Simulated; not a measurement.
The input:

```
crystal:
  lattice:
    - [7.4199432781, 0.0, 0.0]
    - [-3.7099716391, 6.4258593735, 0.0]
    - [0.0, 0.0, 5.5177963933]
  atoms:
    - { symbol: Cs, position: [0.6666666667, 0.3333333333, 0.25] }
    - { symbol: Cs, position: [0.3333333333, 0.6666666667, 0.75] }
    - { symbol: As, position: [0.2263134724, 0.1131567362, 0.75] }
    - { symbol: As, position: [0.8868432638, 0.1131567362, 0.75] }
    - { symbol: As, position: [0.8868432638, 0.7736865276, 0.75] }
    - { symbol: As, position: [0.7736865276, 0.8868432638, 0.25] }
    - { symbol: As, position: [0.1131567362, 0.8868432638, 0.25] }
    - { symbol: As, position: [0.1131567362, 0.2263134724, 0.25] }
basis:
  ecutwfc: 420
kpoints:
  mp_grid: { grid: [6, 6, 8] }
  band_path:
    path:
      - [[0.0, 0.0, 0.0], [0.5, 0.0, 0.0], [0.33333333, 0.33333333, 0.0], [0.0, 0.0, 0.0], [0.0, 0.0, 0.5], [0.5, 0.0, 0.5], [0.33333333, 0.33333333, 0.5], [0.0, 0.0, 0.5]]
      - [[0.5, 0.0, 0.5], [0.5, 0.0, 0.0]]
      - [[0.33333333, 0.33333333, 0.5], [0.33333333, 0.33333333, 0.0]]
    npoints: 14
hamiltonian:
  xc: pbe
scf:
  occupations: { method: gaussian, width: 0.1 }
  n_extra_bands: 20
output:
  forces: true
  stress: true
  eigenvalues: true
  populations: true
  dos: { projected: true, de: 0.02, nscf_kmesh: { grid: [8, 8, 10] } }
  bader: true
  write_density: true
  write_potential: true
  elf: true
  volumetric_format: npy
```

Run as:
```bash
dft run input.yaml --threads 1 --pin off --max-ram 2560MiB --backend cpu --events-out ev --progress --plain --runs-dir out
```

What will the band structure and density of states look like? The path is Γ–M–K–Γ–A–L–H–A|L–M|H–K.

A metal: 4 bands cross the Fermi level along this path. At H the nearest levels lie 2.56 eV below and 0.21 eV above the Fermi level. The density of states at the Fermi level is about 5.8 per eV and cell (mean within 0.25 eV), or 0.72 per atom. By projected weight, the states within 0.3 eV of the Fermi level are As 4p (85 %).

The structure is an invented one, so it need not be a known or stable phase. The starting guess was a poor one.

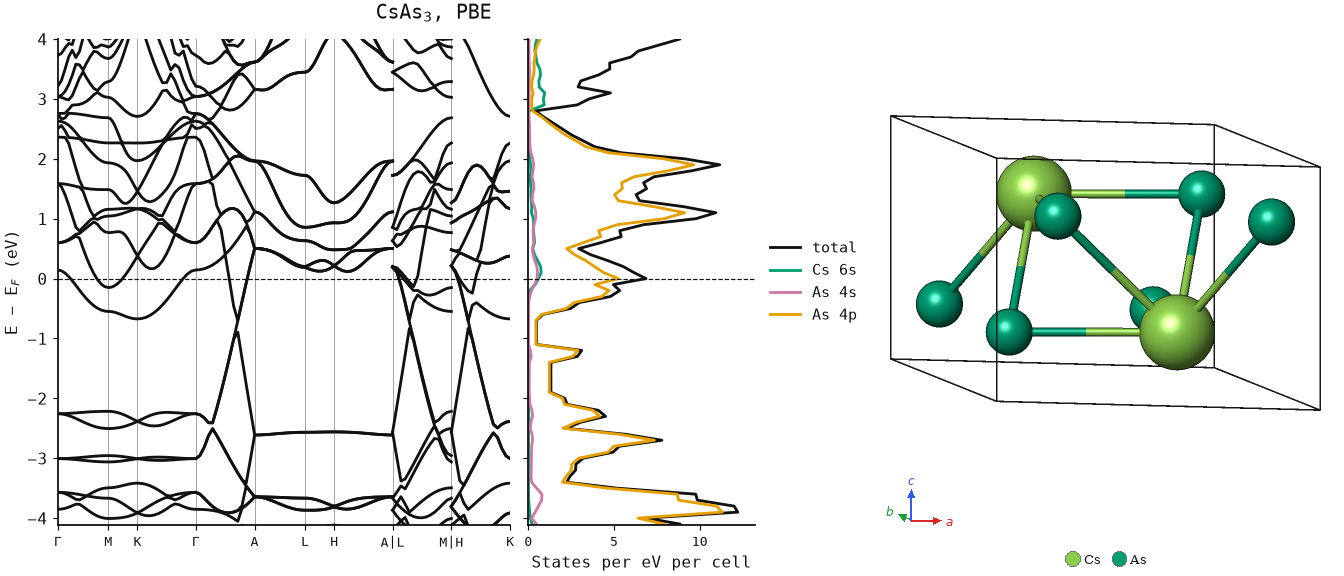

Band structure and density of states, beside the structure. Energies are counted from the Fermi level. The partial curves are projected on Löwdin-orthogonalised atomic shells.

The PBE single point behind this (8 atoms in its input) took 6.4 min on one thread of Arm Neoverse N1, with a peak memory of 1.5 GiB. The host was shared, and the program was a development build.
